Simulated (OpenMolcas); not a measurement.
**Cu²⁺: multiconfigurational calculation**

System: Cu²⁺, among 8 point charges of −1.6 e at 1.77 Å, cube (Oh), whose field is part of the energies.
Method: state-averaged SS-CASPT2, IPEA shift 0.25, imaginary shift 0.1 hartree, closed shells 3s 3p correlated, active space 9 electrons in the shell 3d, basis ANO-RCC-VDZP, DKH2 scalar Hamiltonian, spin-orbit coupling by RASSI with atomic mean-field integrals (OpenMolcas).

## Log (extracts)
```
--- CASPT2 ---
Orbital specifications:
      -----------------------

      Symmetry species                           1   2
                                                ag  au
      Frozen orbitals                            2   3
      Inactive orbitals                          1   3
      Active orbitals                            5   0
      Secondary orbitals                         7  13
      Deleted orbitals                           0   0
      Number of basis functions                 15  19
Type of calculation                        SS-CASPT2
      Fock operator                              state-specific
      IPEA shift                                 0.25
      Real shift                                 0.00
      Imaginary shift                            0.10
      The input orbitals will be transformed to quasi-canonical
Reference energy:       -1659.8880497893
      E2 (Non-variational):      -0.5310222114
      Shift correction:          -0.0001320263
      E2 (Variational):          -0.5311542377
      Total energy:           -1660.4192040270
      Residual norm:              0.0000000583
      Reference weight:           0.93029
      Contributions to the CASPT2 correlation energy
      Active & Virtual Only:         -0.3053757375
      One Inactive Excited:          -0.1759036068
      Two Inactive Excited:          -0.0497428670
Reference energy:       -1659.8880497893
      E2 (Non-variational):      -0.5310238450
      Shift correction:          -0.0001320261
      E2 (Variational):          -0.5311558711
      Total energy:           -1660.4192056604
      Residual norm:              0.0000000648
      Reference weight:           0.93029
      Contributions to the CASPT2 correlation energy
      Active & Virtual Only:         -0.3053768462
      One Inactive Excited:          -0.1759041361
      Two Inactive Excited:          -0.0497428628
::    CASPT2 Root  1     Total energy:  -1660.41920403
::    CASPT2 Root  2     Total energy:  -1660.41920566
::    CASPT2 Root  3     Total energy:  -1660.41920450
::    CASPT2 Root  4     Total energy:  -1660.39565009
::    CASPT2 Root  5     Total energy:  -1660.39564858
```

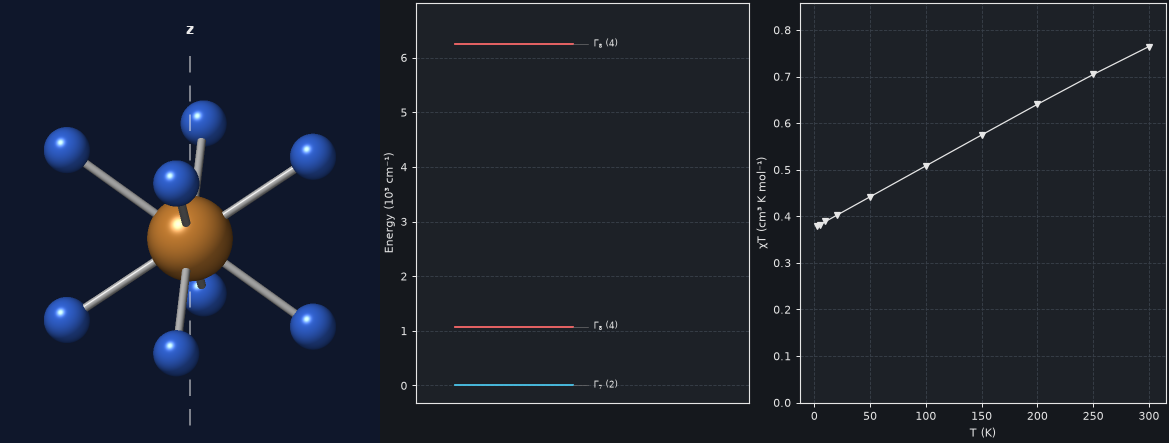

Fig. 1: Cu²⁺ (3d⁹) among 8 point charges of −1.6 e at 1.77 Å, arranged as: cube (Oh), with its levels and susceptibility. Labels give the representation in O, Td, D4 or D3 as the site allows (double group for half-integer spin) where it could be assigned and, in brackets, the degeneracy; spin-free states, where drawn, share the zero of the spin-orbit levels. Powder susceptibility by Van Vleck's formula. The ground level is Γ₇, a Kramers doublet, 100 % from states of spin multiplicity 2. Its principal g values are 2.00, 2.00 and 2.00, isotropic. The next level lies at 1,080 cm⁻¹ (Γ₈). χT is 0.378 cm³ K mol⁻¹ at 2 K and 0.764 at 300 K, an effective moment of 2.47 μB.

## The input
```
&GATEWAY
Coord
1

Cu 0.0 0.0 0.0
Basis=ANO-RCC-VDZP
Group=XYZ
NoMove
AngMom=0.0 0.0 0.0
AMFI
XField
4 Angstrom 0
1.021910 1.021910 1.021910 -1.600000
1.021910 1.021910 -1.021910 -1.600000
1.021910 -1.021910 1.021910 -1.600000
1.021910 -1.021910 -1.021910 -1.600000
&SEWARD
&RASSCF
FileOrb=start.orb
Symmetry=1
Spin=2
nActEl=9 0 0
Inactive=3 6
Ras2=5 0
CIRoot=5 5 1
SDav=5
CIMx=300
Iter=120 100
PrWF=0.3
OrbListing=Nothing
MaxOrb=0
>>> COPY $Project.JobIph JOB001
&RASSI
NrOfJobIphs=1 5
1 2 3 4 5
IphNames
JOB001
EJob
SpinOrbit
DIPRint=1.0
SOCoupling=1000.0
Subsets=2
Property=9
'ANGMOM' 1 'ANGMOM' 2 'ANGMOM' 3 'MLTPL  1' 1 'MLTPL  1' 2 'MLTPL  1' 3
'AMFI' 1 'AMFI' 2 'AMFI' 3
SOProperty=3
'ANGMOM' 1 'ANGMOM' 2 'ANGMOM' 3
>>> COPY JOB001 $Project.JobIph
&CASPT2
Multistate=5 1 2 3 4 5
NoMult
Frozen=2 3
IPEA=0.25
Imaginary=0.1
MaxIter=60
WThr=0.0 0.3 0.05
PrWF=0.5
NoMix
```

The file start.orb holds starting orbitals from an earlier step. A driver script formed the levels outside the program, from RASSI's spin-orbit matrix and the CASPT2 energies (for multi-state variants, the effective Hamiltonian), averaged over the components of each term or state. The log and the time are those of the CASPT2 step.

Launched with:
```bash
OMP_NUM_THREADS=1 MOLCAS_MEM=1689 MOLCAS_PROJECT=a pymolcas a.inp > a.log  # once for each step of the input, in one work folder
```

## Summary

- outcome: converged
- energy of the lowest spin-free term: −1660.41920 hartree
- energy of the lowest spin-orbit level: −1660.42313 hartree
- CASPT2 correlation energy: −0.5312 hartree
- largest spread among components of a term: 0.4 cm⁻¹
- lowest reference weight: 0.930
- hardware: 1 thread of Intel Xeon (Granite Rapids), 64 GiB of memory available, shared host

## Remarks

To bear in mind: point charges lack covalency, field too small at true ligand charges.

Timing: the OpenMolcas run behind this took 0.31 s of wall time on one thread of Intel Xeon 6975P-C (Granite Rapids). The machine was shared, so the time is rough.
